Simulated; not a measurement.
# A series of single points on LiRh

System: LiRh (P-6m2, 2 atoms in the cell).
Method: Kohn-Sham DFT of a periodic cell, LC-wPBE, built-in PAW, no spin polarisation.

The 5 runs differ only in the geometry, by an even scaling of the cell at fixed fractional positions. The structure derives from a Materials Project entry.

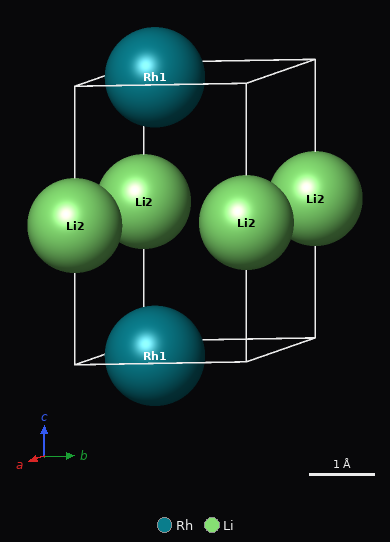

Figure 1. The structure of run 3 (spheres-only view of the cell of the calculation, seen slightly off an axis; atoms are numbered from 1 in the order of the input).

### Input of run 3
```yaml
crystal:
  lattice:
    - [2.6698658758, 0.0, 0.0]
    - [-1.3349329379, 2.3121716731, 0.0]
    - [0.0, 0.0, 4.3552582544]
  atoms:
    - { symbol: Rh, position: [0.6666666667, 0.3333333333, 0.0] }
    - { symbol: Li, position: [0.0, 0.0, 0.5] }
hamiltonian:
  xc: lc_wpbe
  pseudopotentials: { kind: paw }
kpoints:
  mp_grid: { grid: [6, 6, 3] }
scf:
  occupations: { method: fermi_dirac, width: 0.05 }
output:
  forces: true
  stress: true
  eigenvalues: true
```

Command:
```bash
dft run input.yaml --threads 2 --pin off --max-ram 5632MiB --backend cpu --events-out ev --progress --plain --runs-dir out
```

Run 4 differs from it as follows:
```diff
-    - [2.6698658758, 0.0, 0.0]
-    - [-1.3349329379, 2.3121716731, 0.0]
-    - [0.0, 0.0, 4.3552582544]
+    - [2.687203153, 0.0, 0.0]
+    - [-1.3436015765, 2.3271861956, 0.0]
+    - [0.0, 0.0, 4.3835399446]
```

### Results, with one run withheld

```csv
run,volume per atom (Å³),"free energy per atom, from the lowest run given (meV)",pressure (GPa)
1,12.652,0.00,−2.26
2,13.179,16.63,−7.65
3,13.443,31.09,−9.89
4,13.707,?,?
5,13.970,70.09,−13.64
```

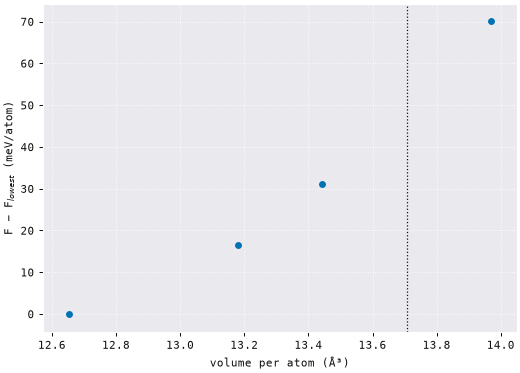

Figure 2. Free energy per atom of the runs given; the dotted line marks run 4.

What should run 4 give?

A quadratic polynomial in V^(−2/3) (the Birch–Murnaghan form), fitted to the 4 runs given, misses them by at most 0.01 meV per atom. With x = V^(−2/3) − 0.17817 Å⁻², it reads F = 22.625 − 6041.5 x + 3.7853e+05 x² (meV per atom). At run 4 it gives 49.04 meV per atom, and the run itself gives 49.04. The slope of the fit gives a pressure −dF/dV of −11.90 GPa there, and the run prints −11.88 GPa. The fit has no minimum inside this range.

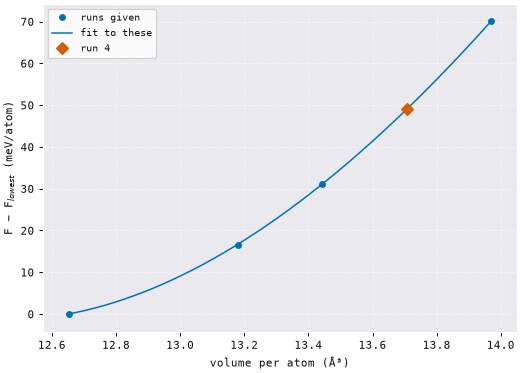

Figure 3. The fit and the withheld run.

### Output, shortened to warnings, some set-up lines, iterations and results (run 4)
```
Warning: output.stress: scf.convergence.dr2_threshold = 1e-7 eV (the SCF's general default) is looser than the 2e-10 eV advised for a printed stress (1e-10 eV for each atom of the cell: 2). What an SCF threshold leaves in a stress goes as its square root, and in the free energy as the threshold itself, and one threshold admits the most on a small cell: of the crystals measured, under no hybrid …
Warning: output.stress: scf.exx.energy_threshold = 1e-6 eV is looser than the 2e-8 eV advised for a stress under a hybrid functional (1e-8 eV for each atom of the cell: 2). Every SCF of the exchange loop can meet its threshold on dr2 while the loop round them stops early: no threshold on dr2 bounds what that leaves in the stress. Set scf.exx.energy_threshold to 2e-8 eV or tighter. The threshold …
Basis set: ecut = 420 eV, 549 PW (Γ), exchange–correlation on 36×36×60 points (8 copies of the dense FFT grid, shifted against one another)
Symmetry: 12 space group operations
k-points: 14 of 108 (time reversal used)
Initial density: superposition of atomic densities (neutral atoms: chi_scale 0, normalization atom), corrected by the library's trained network
[...]
SCF iter   1: F=—  HF=-6607.960336 eV  |F-HF|=—  |Δ(HF+E_count)|=         —  Δρ=1.32e-2  dr2=1.01e-2  ethr=1.77e-3  ⟨swp⟩=7.1  Hψ=818  notcnv=0
SCF iter   2: F=—  HF=-6607.958573 eV  |F-HF|=—  |Δ(HF+E_count)|=   1.76e-3  Δρ=6.69e-3  dr2=2.86e-3  ethr=5.03e-5  ⟨swp⟩=3.1  Hψ=399  notcnv=0  defer=6
SCF iter   3: F=—  HF=-6607.957724 eV  |F-HF|=—  |Δ(HF+E_count)|=   8.49e-4  Δρ=5.28e-4  dr2=2.06e-5  ethr=1.14e-7  ⟨swp⟩=4.1  Hψ=853  notcnv=0  defer=1
SCF iter   4: F=—  HF=-6607.957729 eV  |F-HF|=—  |Δ(HF+E_count)|=   4.82e-6  Δρ=1.78e-4  dr2=7.28e-6  ethr=1.03e-7  ⟨swp⟩=3.1  Hψ=458  notcnv=0  defer=1
SCF iter   5: F=—  HF=-6607.957727 eV  |F-HF|=—  |Δ(HF+E_count)|=   1.80e-6  Δρ=2.96e-5  dr2=5.36e-8  ethr=3.64e-8  ⟨swp⟩=3.1  Hψ=402  notcnv=0  defer=1
[... 29 lines ...]
SCF iter  10: F=-6604.444580 eV  HF=-6604.444580 eV  |F-HF|=1.85e-10  |Δ(HF+E_count)|=   7.91e-8  Δρ=1.95e-6  dr2=1.90e-9  ethr=1.05e-11  ⟨swp⟩=4.0  Hψ=636  notcnv=0
SCF 5 converged in 10 iterations: F = -6604.444580 eV  dr2 = 1.90e-9
SCF iter   1: F=—  HF=-6604.444579 eV  |F-HF|=—  |Δ(HF+E_count)|=         —  Δρ=5.00e-6  dr2=4.52e-9  ethr=5.24e-9  ⟨swp⟩=3.4  Hψ=455  notcnv=0
SCF iter   2: F=-6604.444579 eV  HF=-6604.444579 eV  |F-HF|=6.37e-10  |Δ(HF+E_count)|=   6.36e-9  Δρ=3.71e-6  dr2=1.69e-9  ethr=1.19e-11  ⟨swp⟩=3.7  Hψ=453  notcnv=0
SCF 6 converged in 2 iterations: F = -6604.444579 eV  dr2 = 1.69e-9
  Residual-converged pass: ⟨swp⟩=2.4  Hψ=333  notcnv=0  max |occ|·‖R‖ = 2.4e-6 eV (tolerance 2.4e-6 eV)  dr2=1.70e-9  dr2_onsite=1.57e-10  max |Δocc| = 3.0e-27
hybrid outer 5: dexx = +1.087e-8 eV, tail = 3.91e-9 eV, Δε = 2.20e-4 eV (about 5.81e-5 eV left of the loop's levels), ΔF = 9.25e-18 eV/Å (tail 4.32e-18)
hybrid SCF converged: 5 outer / 26 inner (+7 warm-up), last move |dexx| = 1.09e-8 eV, tail = 3.91e-9 eV
Stability not checked: this state was not tested for a lower state beside it, because the functional holds exact exchange (a hybrid, or Hartree-Fock), whose exchange loop this test does not read (fock_operator; see scf.lower_state_search)
Free energy (F): -6604.444579 eV
Frozen-core exchange: fock
Harris-Foulkes:  -6604.444579 eV  (|F-HF|=6.37e-10)
Internal energy: -6604.439572 eV  (E = F + TS)
E sigma→0 (E₀):  -6604.442075 eV
Entropy (-TS):   -0.005006 eV (-2.503 meV/atom)
Fermi energy:    9.804317 eV
--- Per-component energies (eV) ---
  E_band       = -406.574243
  E_kinetic    = 594.010238
  E_local      = -2593.245547  (includes V_loc(G=0)·N_el)
  E_nonlocal   = 321.933956
  E_hartree    = 972.555987
  E_xc         = -152.552481
  E_vxc        = -210.197747  (∫ρ·V_xc dr)
  E_exx        = -105.455890  (= α·E_x^exact, valence–valence)
  E_paw        = -3578.639567  (= ΣΔE_a)
  E_vpaw       = -253.276120  (= ΣTr[D̂ρ^β])
  E_aug_tail   = 0.000880  (compensation charges beyond the density's cutoff)
  E_ewald      = -2063.020774
  E_core_change = -0.026374  (= ΣΔE_core)
  E_smearing   = -0.005006  (= −TS)
  E_closure    = -0.000000  (closes the sum)
  Σ components = -6604.444579   (vs F -6604.444579, Δ=-9.09e-13)
--- Forces (eV/Å), atoms counted from 1 ---
  atom   1  Rh    -0.00000000    -0.00000000    -0.00000000
  atom   2  Li    -0.00000000     0.00000000     0.00000000
  max |Σ_I F_I| component: 2.08e-17 eV/Å
--- Stress (GPa, compression-positive) ---
      -14.506687      -0.000000      -0.000000
        0.000000     -14.506687       0.000000
       -0.000000       0.000000      -6.628762
  P = ⅓ Tr σ = -11.8807 GPa (-118.807 kbar)
```

The program warns: the exchange loop's threshold is looser than advised for the stress; the SCF threshold is looser than advised for the printed stress.

Time and hardware: 5 timed runs behind this (LC-wPBE single point; inputs of 2 atoms) took 13 to 14 s of wall time each (median 14 s), on 2 threads of Arm Neoverse V1. The hosts were shared, so the times are rough. The program was a development build.
